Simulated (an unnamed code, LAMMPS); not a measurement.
# A frame of Li+ triflate in propylene carbonate and dimethoxyethane from 470 K (166 atoms): where an added charge goes

Does an extra electron or hole in a frame of Li+ triflate in propylene carbonate and dimethoxyethane from 470 K (166 atoms) stay spread out, or do the atoms trap it?

Calculated with the unnamed code; Kohn-Sham DFT, r2SCAN+D4, PAW (set soft_2), plane waves.

### Step 1. The starting structure

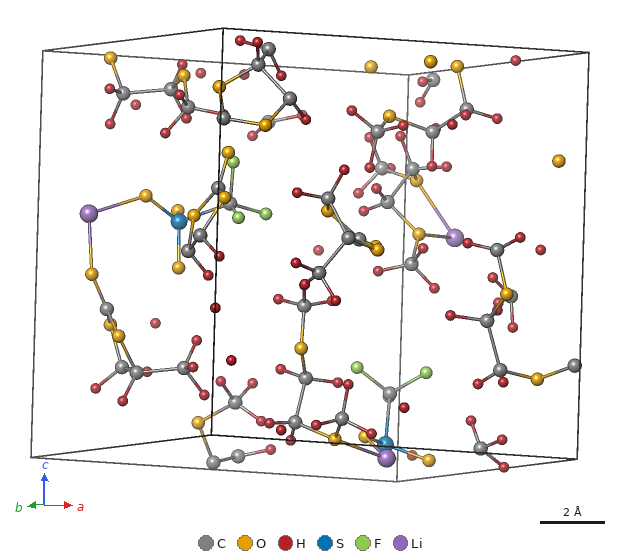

The cell as given, slightly off an axis (carbon grey, oxygen orange, hydrogen red, sulfur blue, fluorine green, lithium purple). Bonds to atoms that aren't drawn are left out. Some periodic images of atoms are drawn too.

The cell holds 166 atoms: 42 C, 30 O, 84 H, 2 S, 6 F and 2 Li. Its edges and angles: a = 12.832 Å, b = 12.832 Å, c = 12.832 Å, α = 90.0°, β = 90.0°, γ = 90.0°. 4 propylene carbonate, 6 dimethoxyethane, 2 Li+, 2 triflate placed at random, at 0.991 g/cm³; overlaps pushed apart, then 10 ps at 550 K with Joung-Cheatham ions (J. Phys. Chem. B 112, 9020 (2008)); MMFF94 bonds, angles, torsions, charges and radii (Halgren, J. Comput. Chem. 17, 490 (1996)) in harmonic and 12-6 forms; charges of ions scaled by 0.8. Snapshot after 30 ps at 470 K and fixed volume.

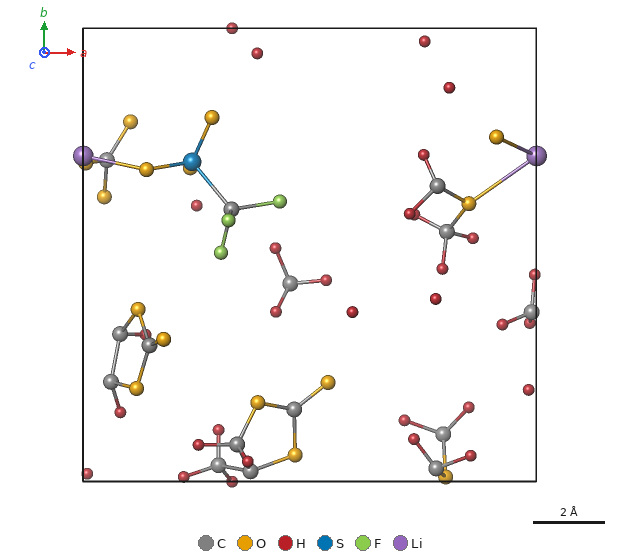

A slice 6 Å thick through the middle of the cell. Bonds to atoms that aren't drawn are left out.

Limits known from the start: The network of contacts between molecules at the start is that of the classical potential that made the cell, and needn't be the one that DFT or experiment would give. Only the Γ point is sampled, in a cell whose shortest periodic width is 13 Å. The liquid is relaxed first, so the results are those of a frozen frame at zero temperature.

### Step 2. Single point at the start

A single point comes first, to see the forces before anything moves.

Contents of input.yaml:

```yaml
crystal:
  lattice:
    - [12.83239, 0.0, 0.0]
    - [0.0, 12.83239, 0.0]
    - [0.0, 0.0, 12.83239]
  atoms:
    - { symbol: C, position: [0.99616, 0.85507, 0.97967] }
    - { symbol: O, position: [0.09121, 0.80752, 0.97682] }
    - { symbol: C, position: [0.09599, 0.74064, 0.88672] }
    - { symbol: C, position: [0.19816, 0.68404, 0.8997] }
    - { symbol: O, position: [0.17955, 0.57702, 0.9263] }
    - { symbol: C, position: [0.15976, 0.50749, 0.84353] }
    - { symbol: H, position: [0.9838, 0.88564, 0.05735] }
    - { symbol: H, position: [0.93521, 0.78918, 0.96804] }
    - { symbol: H, position: [0.99539, 0.922, 0.92838] }
    - { symbol: H, position: [0.08858, 0.79393, 0.8139] }
    - { symbol: H, position: [0.03154, 0.68538, 0.89108] }
    - { symbol: H, position: [0.24426, 0.71919, 0.96529] }
    - { symbol: H, position: [0.24612, 0.69156, 0.83145] }
    - { symbol: H, position: [0.23298, 0.46016, 0.82798] }
    - { symbol: H, position: [0.12007, 0.54944, 0.77993] }
    - { symbol: H, position: [0.10562, 0.44629, 0.8672] }
    - { symbol: C, position: [0.77915, 0.02892, 0.50274] }
    - { symbol: O, position: [0.7999, 0.01001, 0.39444] }
    - { symbol: C, position: [0.79455, 0.1042, 0.33367] }
    - { symbol: C, position: [0.83127, 0.09827, 0.21422] }
    - { symbol: O, position: [0.93733, 0.10685, 0.19875] }
    - { symbol: C, position: [0.99576, 0.02014, 0.2309] }
    - { symbol: H, position: [0.73, 0.09359, 0.52048] }
    - { symbol: H, position: [0.85512, 0.05702, 0.53972] }
    - { symbol: H, position: [0.75371, 0.9708, 0.55247] }
    - { symbol: H, position: [0.85094, 0.16358, 0.36649] }
    - { symbol: H, position: [0.70904, 0.13493, 0.34363] }
    - { symbol: H, position: [0.80435, 0.16524, 0.18241] }
    - { symbol: H, position: [0.8043, 0.0246, 0.17893] }
    - { symbol: H, position: [0.951, 0.94916, 0.21509] }
    - { symbol: H, position: [0.00928, 0.01708, 0.31398] }
    - { symbol: H, position: [0.06633, 0.03569, 0.18921] }
    [... 128 atom lines left out ...]
    - { symbol: C, position: [0.32736, 0.60026, 0.62157] }
    - { symbol: F, position: [0.30438, 0.50472, 0.58034] }
    - { symbol: F, position: [0.32091, 0.57608, 0.72189] }
    - { symbol: F, position: [0.43424, 0.61758, 0.60359] }
    - { symbol: Li, position: [0.68947, 0.42747, 0.00755] }
    - { symbol: Li, position: [0.00064, 0.71812, 0.5838] }
kpoints:
  mp_grid: { grid: [1, 1, 1] }
hamiltonian:
  xc: r2scan
  dispersion: d4
scf:
  occupations: { method: fixed }
output:
  forces: true
```

Command:

```sh
> dft run input.yaml --threads 8 --pin off --max-ram 15872MiB --backend cpu --events-out ev --progress --plain --runs-dir out
```

Numbers of over 12 decimals in the logs are rounded to 6 here.

Output:

```text
[...]
Pseudopotentials: kind: paw
Pseudopotential: C, paw, valence charge 4, recommended cutoff 500 eV (meta_gga), C.paw
Pseudopotential: O, paw, valence charge 6, recommended cutoff 500 eV (meta_gga), O.paw
Pseudopotential: H, paw, valence charge 1, recommended cutoff 500 eV (meta_gga), H.paw
Pseudopotential: S, paw, valence charge 6, recommended cutoff 500 eV (meta_gga), S.paw
Pseudopotential: F, paw, valence charge 7, recommended cutoff 500 eV (meta_gga), F.paw
Pseudopotential: Li, paw, valence charge 3, recommended cutoff 500 eV (meta_gga), Li.paw
[...]
Crystal: 166 atoms, lattice volume = 2113.113 Å³
Basis set: ecut = 500 eV, 53715 PW (Γ), exchange–correlation on 384×384×384 points (64 copies of the dense FFT grid, shifted against one another)
Bands: 412, of which v1, the nominal top of the filled ones, is band 246 counted from 1 (245 counted from 0)
Symmetry: 1 space group operations
Space group: P1 (ITA 1), of the structure as read, at distance tolerance 1.3e-4 Å
k-points: 1
[...]
Initial density: superposition of atomic densities (neutral atoms: chi_scale 0, normalization atom), corrected by the library's trained network
Initial wavefunctions: pseudopotential atomic-orbital guess
[...]
SCF iter   1: F=—  HF=-36033.571862 eV  |F-HF|=—  |Δ(HF+E_count)|=         —  Δρ=8.59e-3  dr2=1.76e0  dr2_τ=1.29e1  ethr=1.77e-3  ⟨swp⟩=4.0  Hψ=1371  notcnv=0  defer=162
preconditioner: auto → Resta (q_TF=auto, 2.140 Å⁻¹)  ε∞=2.2  [insulator: Δε(μ)=5.002 eV  Ē_g=15.608 eV  n_scr=364 (ndim 8)  ℏωp=16.8 eV  f_vac=0.363  ε∞_Penn≈2.2]
SCF iter   2: F=—  HF=-36031.941775 eV  |F-HF|=—  |Δ(HF+E_count)|=    1.63e0  Δρ=4.49e-3  dr2=2.94e-1  dr2_τ=4.71e-2  ethr=3.58e-4  ⟨swp⟩=3.0  Hψ=667  notcnv=0  defer=163
SCF iter   3: F=—  HF=-36031.936047 eV  |F-HF|=—  |Δ(HF+E_count)|=   5.73e-3  Δρ=1.90e-3  dr2=8.42e-2  dr2_τ=5.55e-3  ethr=5.98e-5  ⟨swp⟩=3.0  Hψ=476  notcnv=0  defer=72
automatic band count: iteration 3 solves 320 bands in place of 412: the levels show a gap, and the empty bands left out lie too high to hold charge; the band table lists the bands solved (type scf.n_extra_bands for more)
SCF iter   4: F=—  HF=-36031.950576 eV  |F-HF|=—  |Δ(HF+E_count)|=   1.45e-2  Δρ=9.05e-4  dr2=1.80e-2  dr2_τ=2.41e-3  ethr=1.71e-5  ⟨swp⟩=3.0  Hψ=553  notcnv=0  defer=72
SCF iter   5: F=—  HF=-36031.954548 eV  |F-HF|=—  |Δ(HF+E_count)|=   3.97e-3  Δρ=3.16e-4  dr2=2.42e-3  dr2_τ=2.16e-4  ethr=3.66e-6  ⟨swp⟩=3.0  Hψ=511  notcnv=0  defer=72
[...]
SCF iter  10: F=—  HF=-36031.960621 eV  |F-HF|=—  |Δ(HF+E_count)|=   6.36e-6  Δρ=3.75e-6  dr2=3.19e-7  dr2_τ=3.48e-8  ethr=3.28e-10  ⟨swp⟩=2.0  Hψ=490  notcnv=0  defer=72
SCF iter  11: F=-36031.960623 eV  HF=-36031.960622 eV  |F-HF|=2.20e-7  |Δ(HF+E_count)|=   1.09e-6  Δρ=1.34e-6  dr2=4.68e-8  dr2_τ=6.01e-9  ethr=2.03e-11  ⟨swp⟩=5.0  Hψ=1131  notcnv=0
SCF 1 converged in 11 iterations: F = -36031.960623 eV  dr2 = 4.68e-8
[...]
SCF converged after 11 iterations
Free energy (F): -36031.960623 eV
Harris-Foulkes:  -36031.960622 eV  (|F-HF|=2.20e-7)
Internal energy: -36031.960623 eV  (E = F + TS)
E sigma→0 (E₀):  -36031.960623 eV
Fermi energy:    -1.141622 eV
--- Per-component energies (eV) ---
[...]
Σ components = -36031.960623   (vs F -36031.960623, Δ=0.00e0)
--- Forces (eV/Å), atoms counted from 1 ---
  atom   1  C     -1.84591184    -1.16252631     0.79260046
  atom   2  O      1.08335955    -0.72182508    -0.19212714
  atom   3  C      0.65702366     1.86942989    -0.31450533
  atom   4  C      0.33011223    -0.64390391     0.28158783
[...]
atom 166  Li    -0.02207032    -0.28244234    -0.00727631
  max |Σ_I F_I| component: 3.57e-4 eV/Å
```

Wall time 33 s (8 threads of Arm Neoverse V2, shared host); peak memory 5.5 GiB.

In the SCF lines HF is the Harris–Foulkes energy and dr2 the Hartree energy of the density residual, in eV; the loop may stop once dr2 is under the threshold and the program's other checks hold. Hψ counts applications of the Hamiltonian.

The r.m.s. force at the start is 1.2 eV/Å.

### Step 3. Relaxation

The atoms are relaxed in the fixed cell, aiming at the force tolerance of the input.

Contents of input.yaml:

```yaml
crystal:
  lattice:
    - [12.83239, 0.0, 0.0]
    - [0.0, 12.83239, 0.0]
    - [0.0, 0.0, 12.83239]
  atoms:
    [... the 166 atom lines of step 2 ...]
kpoints:
  mp_grid: { grid: [1, 1, 1] }
hamiltonian:
  xc: r2scan
  dispersion: d4
scf:
  occupations: { method: fixed }
output:
  forces: true
relax:
  f_tol: 0.06
  max_steps: 150
```

Output:

```text
[...]
Crystal: 166 atoms, lattice volume = 2113.113 Å³
Basis set: ecut = 500 eV, 53715 PW (Γ), exchange–correlation on 384×384×384 points (64 copies of the dense FFT grid, shifted against one another)
Bands: 412, of which v1, the nominal top of the filled ones, is band 246 counted from 1 (245 counted from 0)
Symmetry: 1 space group operations
[...]
k-points: 1
[...]
SCF iter   1: F=—  HF=-36033.571863 eV  |F-HF|=—  |Δ(HF+E_count)|=         —  Δρ=8.59e-3  dr2=1.76e0  dr2_τ=1.29e1  ethr=1.77e-3  ⟨swp⟩=4.0  Hψ=1371  notcnv=0  defer=162
[...]
SCF iter   9: F=-36031.960622 eV  HF=-36031.960615 eV  |F-HF|=6.78e-6  |Δ(HF+E_count)|=   3.36e-5  Δρ=7.87e-6  dr2=1.62e-6  dr2_τ=1.72e-7  ethr=1.82e-9  ⟨swp⟩=2.0  Hψ=810  notcnv=0
SCF 1 converged in 9 iterations: F = -36031.960622 eV  dr2 = 1.62e-6
[...]
relax step   1: F+E_penalty+E_count = -36031.96062159 eV  Δ(F+E_penalty+E_count) = +0.000e0 eV  max|allowed force component| = 5.806e0 eV/Å  Δτ_max = 0.0000 Å  (9 SCF iters, dr2 threshold 9.00e-5 eV, accepted)
[... from here on, the SCF cycles and remarks between the steps are left out ...]
relax step   2: F+E_penalty+E_count = -36039.56671330 eV  Δ(F+E_penalty+E_count) = -7.606e0 eV  max|allowed force component| = 2.786e0 eV/Å  Δτ_max = 0.1903 Å  (7 SCF iters, dr2 threshold 1.00e-4 eV, accepted)
relax step   3: F+E_penalty+E_count = -36041.04888521 eV  Δ(F+E_penalty+E_count) = -1.482e0 eV  max|allowed force component| = 1.417e0 eV/Å  Δτ_max = 0.1930 Å  (7 SCF iters, dr2 threshold 1.00e-4 eV, accepted)
relax step   4: F+E_penalty+E_count = -36041.51647808 eV  Δ(F+E_penalty+E_count) = -4.676e-1 eV  max|allowed force component| = 8.921e-1 eV/Å  Δτ_max = 0.1944 Å  (7 SCF iters, dr2 threshold 1.00e-4 eV, accepted)
relax step   5: F+E_penalty+E_count = -36041.80295835 eV  Δ(F+E_penalty+E_count) = -2.865e-1 eV  max|allowed force component| = 4.048e-1 eV/Å  Δτ_max = 0.1917 Å  (7 SCF iters, dr2 threshold 1.00e-4 eV, accepted)
relax step   6: F+E_penalty+E_count = -36042.00629324 eV  Δ(F+E_penalty+E_count) = -2.033e-1 eV  max|allowed force component| = 2.558e-1 eV/Å  Δτ_max = 0.1938 Å  (7 SCF iters, dr2 threshold 3.37e-5 eV, accepted)
relax step   7: F+E_penalty+E_count = -36042.16010810 eV  Δ(F+E_penalty+E_count) = -1.538e-1 eV  max|allowed force component| = 2.375e-1 eV/Å  Δτ_max = 0.1954 Å  (7 SCF iters, dr2 threshold 1.35e-5 eV, accepted)
relax step   8: F+E_penalty+E_count = -36042.27121278 eV  Δ(F+E_penalty+E_count) = -1.111e-1 eV  max|allowed force component| = 2.583e-1 eV/Å  Δτ_max = 0.1951 Å  (7 SCF iters, dr2 threshold 2.25e-5 eV, accepted)
relax step   9: F+E_penalty+E_count = -36042.34435893 eV  Δ(F+E_penalty+E_count) = -7.315e-2 eV  max|allowed force component| = 4.300e-1 eV/Å  Δτ_max = 0.1949 Å  (7 SCF iters, dr2 threshold 5.75e-5 eV, accepted)
relax step  10: F+E_penalty+E_count = -36042.39877451 eV  Δ(F+E_penalty+E_count) = -5.442e-2 eV  max|allowed force component| = 5.342e-1 eV/Å  Δτ_max = 0.1914 Å  (7 SCF iters, dr2 threshold 1.00e-4 eV, accepted)
relax step  11: F+E_penalty+E_count = -36042.45442427 eV  Δ(F+E_penalty+E_count) = -5.565e-2 eV  max|allowed force component| = 5.197e-1 eV/Å  Δτ_max = 0.1745 Å  (7 SCF iters, dr2 threshold 1.00e-4 eV, accepted)
relax step  12: F+E_penalty+E_count = -36042.50271877 eV  Δ(F+E_penalty+E_count) = -4.829e-2 eV  max|allowed force component| = 5.820e-1 eV/Å  Δτ_max = 0.1949 Å  (7 SCF iters, dr2 threshold 1.00e-4 eV, accepted)
relax step  13: F+E_penalty+E_count = -36042.55477182 eV  Δ(F+E_penalty+E_count) = -5.205e-2 eV  max|allowed force component| = 4.955e-1 eV/Å  Δτ_max = 0.1945 Å  (7 SCF iters, dr2 threshold 1.00e-4 eV, accepted)
relax step  14: F+E_penalty+E_count = -36042.61004845 eV  Δ(F+E_penalty+E_count) = -5.528e-2 eV  max|allowed force component| = 3.075e-1 eV/Å  Δτ_max = 0.1938 Å  (7 SCF iters, dr2 threshold 1.00e-4 eV, accepted)
relax step  15: F+E_penalty+E_count = -36042.65618872 eV  Δ(F+E_penalty+E_count) = -4.614e-2 eV  max|allowed force component| = 2.641e-1 eV/Å  Δτ_max = 0.1950 Å  (7 SCF iters, dr2 threshold 3.64e-5 eV, accepted)
relax step  16: F+E_penalty+E_count = -36042.69121865 eV  Δ(F+E_penalty+E_count) = -3.503e-2 eV  max|allowed force component| = 1.872e-1 eV/Å  Δτ_max = 0.1948 Å  (7 SCF iters, dr2 threshold 2.69e-5 eV, accepted)
relax step  17: F+E_penalty+E_count = -36042.71676636 eV  Δ(F+E_penalty+E_count) = -2.555e-2 eV  max|allowed force component| = 1.979e-1 eV/Å  Δτ_max = 0.1949 Å  (7 SCF iters, dr2 threshold 1.76e-5 eV, accepted)
relax step  18: F+E_penalty+E_count = -36042.73381589 eV  Δ(F+E_penalty+E_count) = -1.705e-2 eV  max|allowed force component| = 2.685e-1 eV/Å  Δτ_max = 0.1948 Å  (7 SCF iters, dr2 threshold 1.97e-5 eV, accepted)
relax step  19: F+E_penalty+E_count = -36042.75174800 eV  Δ(F+E_penalty+E_count) = -1.793e-2 eV  max|allowed force component| = 3.072e-1 eV/Å  Δτ_max = 0.1910 Å  (6 SCF iters, dr2 threshold 7.21e-5 eV, accepted)
relax step  20: F+E_penalty+E_count = -36042.76570658 eV  Δ(F+E_penalty+E_count) = -1.396e-2 eV  max|allowed force component| = 3.577e-1 eV/Å  Δτ_max = 0.1945 Å  (6 SCF iters, dr2 threshold 9.44e-5 eV, accepted)
relax step  21: F+E_penalty+E_count = -36042.77917003 eV  Δ(F+E_penalty+E_count) = -1.346e-2 eV  max|allowed force component| = 3.603e-1 eV/Å  Δτ_max = 0.1951 Å  (6 SCF iters, dr2 threshold 1.00e-4 eV, accepted)
relax step  22: F+E_penalty+E_count = -36042.79233720 eV  Δ(F+E_penalty+E_count) = -1.317e-2 eV  max|allowed force component| = 3.027e-1 eV/Å  Δτ_max = 0.1952 Å  (6 SCF iters, dr2 threshold 1.00e-4 eV, accepted)
relax step  23: F+E_penalty+E_count = -36042.80451370 eV  Δ(F+E_penalty+E_count) = -1.218e-2 eV  max|allowed force component| = 2.060e-1 eV/Å  Δτ_max = 0.1952 Å  (6 SCF iters, dr2 threshold 6.46e-5 eV, accepted)
relax step  24: F+E_penalty+E_count = -36042.81529341 eV  Δ(F+E_penalty+E_count) = -1.078e-2 eV  max|allowed force component| = 1.618e-1 eV/Å  Δτ_max = 0.1960 Å  (7 SCF iters, dr2 threshold 1.97e-5 eV, accepted)
[...]
relax step  30: F+E_penalty+E_count = -36042.88338574 eV  Δ(F+E_penalty+E_count) = -1.244e-2 eV  max|allowed force component| = 1.602e-1 eV/Å  Δτ_max = 0.1952 Å  (9 SCF iters, accepted)
[...]
relax step  32: F+E_penalty+E_count = -36042.91118134 eV  Δ(F+E_penalty+E_count) = -1.374e-2 eV  max|allowed force component| = 9.487e-2 eV/Å  Δτ_max = 0.1946 Å  (7 SCF iters, dr2 threshold 1.49e-5 eV, accepted)
relax step  33: F+E_penalty+E_count = -36042.92653731 eV  Δ(F+E_penalty+E_count) = -1.536e-2 eV  max|allowed force component| = 1.449e-1 eV/Å  Δτ_max = 0.1995 Å  (8 SCF iters, dr2 threshold 4.15e-6 eV, accepted)
relax step  34: F+E_penalty+E_count = -36042.94113679 eV  Δ(F+E_penalty+E_count) = -1.460e-2 eV  max|allowed force component| = 1.684e-1 eV/Å  Δτ_max = 0.1915 Å  (7 SCF iters, dr2 threshold 9.67e-6 eV, accepted)
relax step  35: F+E_penalty+E_count = -36042.95307806 eV  Δ(F+E_penalty+E_count) = -1.194e-2 eV  max|allowed force component| = 1.678e-1 eV/Å  Δτ_max = 0.1909 Å  (7 SCF iters, dr2 threshold 2.84e-5 eV, accepted)
relax step  36: F+E_penalty+E_count = -36042.96146317 eV  Δ(F+E_penalty+E_count) = -8.385e-3 eV  max|allowed force component| = 2.489e-1 eV/Å  Δτ_max = 0.1923 Å  (7 SCF iters, dr2 threshold 2.79e-5 eV, accepted)
relax step  37: F+E_penalty+E_count = -36042.96857455 eV  Δ(F+E_penalty+E_count) = -7.111e-3 eV  max|allowed force component| = 2.394e-1 eV/Å  Δτ_max = 0.0842 Å  (6 SCF iters, dr2 threshold 6.15e-5 eV, accepted)
relax step  38: F+E_penalty+E_count = -36042.97906946 eV  Δ(F+E_penalty+E_count) = -1.049e-2 eV  max|allowed force component| = 1.650e-1 eV/Å  Δτ_max = 0.0992 Å  (7 SCF iters, dr2 threshold 5.30e-5 eV, accepted)
relax step  39: F+E_penalty+E_count = -36042.98491984 eV  Δ(F+E_penalty+E_count) = -5.850e-3 eV  max|allowed force component| = 9.499e-2 eV/Å  Δτ_max = 0.0733 Å  (6 SCF iters, dr2 threshold 1.29e-5 eV, accepted)
relax step  40: F+E_penalty+E_count = -36042.99029591 eV  Δ(F+E_penalty+E_count) = -5.376e-3 eV  max|allowed force component| = 6.227e-2 eV/Å  Δτ_max = 0.1082 Å  (9 SCF iters, accepted)
relax step  41: F+E_penalty+E_count = -36042.99333824 eV  Δ(F+E_penalty+E_count) = -3.042e-3 eV  max|allowed force component| = 5.014e-2 eV/Å  Δτ_max = 0.0748 Å  (9 SCF iters, accepted)
relax step  42: F+E_penalty+E_count = -36042.99645220 eV  Δ(F+E_penalty+E_count) = -3.114e-3 eV  max|allowed force component| = 5.869e-2 eV/Å  Δτ_max = 0.1104 Å  (9 SCF iters, accepted)
relax step  43: F+E_penalty+E_count = -36042.99859366 eV  Δ(F+E_penalty+E_count) = -2.141e-3 eV  max|allowed force component| = 4.087e-2 eV/Å  Δτ_max = 0.0622 Å  (9 SCF iters, accepted)
relax step  44: F+E_penalty+E_count = -36043.00053713 eV  Δ(F+E_penalty+E_count) = -1.943e-3 eV  max|allowed force component| = 4.875e-2 eV/Å  Δτ_max = 0.0670 Å  (9 SCF iters, accepted)
[...]
SCF iter   2: F=-36043.000537 eV  HF=-36043.000537 eV  |F-HF|=9.44e-9  |Δ(HF+E_count)|=   1.64e-8  Δρ=5.35e-7  dr2=5.42e-9  dr2_τ=8.30e-10  ethr=4.79e-12  ⟨swp⟩=4.0  Hψ=949  notcnv=0
SCF 45 converged in 2 iterations: F = -36043.000537 eV  dr2 = 5.42e-9
SCF converged after 2 iterations
Free energy (F): -36043.000537 eV
[...]
Internal energy: -36043.000537 eV  (E = F + TS)
E sigma→0 (E₀):  -36043.000537 eV
Fermi energy:    -1.566799 eV
[...]
--- Forces (eV/Å), atoms counted from 1 ---
  atom   1  C      0.00402706    -0.00243975     0.00174018
  atom   2  O      0.00006467     0.00064443    -0.00643513
  atom   3  C     -0.00088396     0.00581411     0.00078653
  atom   4  C     -0.00083988    -0.00729194     0.00191013
  atom   5  O     -0.00363775    -0.00397233    -0.00429466
  atom   6  C     -0.00170176    -0.00135369    -0.00112141
  atom   7  H      0.00040178    -0.00131085    -0.00116334
  atom   8  H      0.01239638     0.01602908    -0.00727883
  atom   9  H      0.00247723     0.00774733    -0.00376175
  atom  10  H     -0.00047966    -0.00107607     0.00108983
  atom  11  H      0.00127265    -0.00103728    -0.00093706
  atom  12  H      0.00012428    -0.00225461    -0.00080182
  atom  13  H     -0.00163467     0.00288046     0.00284318
  atom  14  H     -0.00720331     0.00445019     0.01087943
[...]
atom 165  Li     0.00476654    -0.00390696     0.00356944
  atom 166  Li    -0.00090478     0.00036794    -0.01020521
  max |Σ_I F_I| component: 1.48e-4 eV/Å
--- Relaxed structure (44 steps of the walk, 44 accepted, 0 SCFs on fresh bases) ---
  F+E_penalty+E_count = -36043.00053713 eV   max|allowed force component| = 4.875e-2 eV/Å
  atoms:
    - { symbol: C, position: [0.952757, 0.858001, 0.919238] }
    - { symbol: O, position: [0.055063, 0.818370, 0.931337] }
    - { symbol: C, position: [0.081193, 0.750344, 0.847893] }
    - { symbol: C, position: [0.184611, 0.699244, 0.870065] }
[...]
- { symbol: Li, position: [-0.033717, 0.718231, 0.523082] }
```

Wall time 18 min (8 threads); peak memory 5.4 GiB; 2.3 h of CPU time.

The relaxation converged after 44 steps, 11.0 eV below its start, with a largest force component of 0.049 eV/Å.

(Part 1 of 4 ends here.)

[Logs are printed without paths, hosts, clocks, repeated set-up lines and the standing remarks that a program may print on its own settings, such as how far it seeks lower states.]

[Hosts, paths, dates, database ids (printed as entryN), source tags and the programs' standing remarks are cut or masked in the printed files.]

[The MMFF94 radii named for the starting cell were scaled by 0.96; in molecules described by MMFF94, hydrogen bound to N, O or S took a small fixed 12-6 site in their place.]
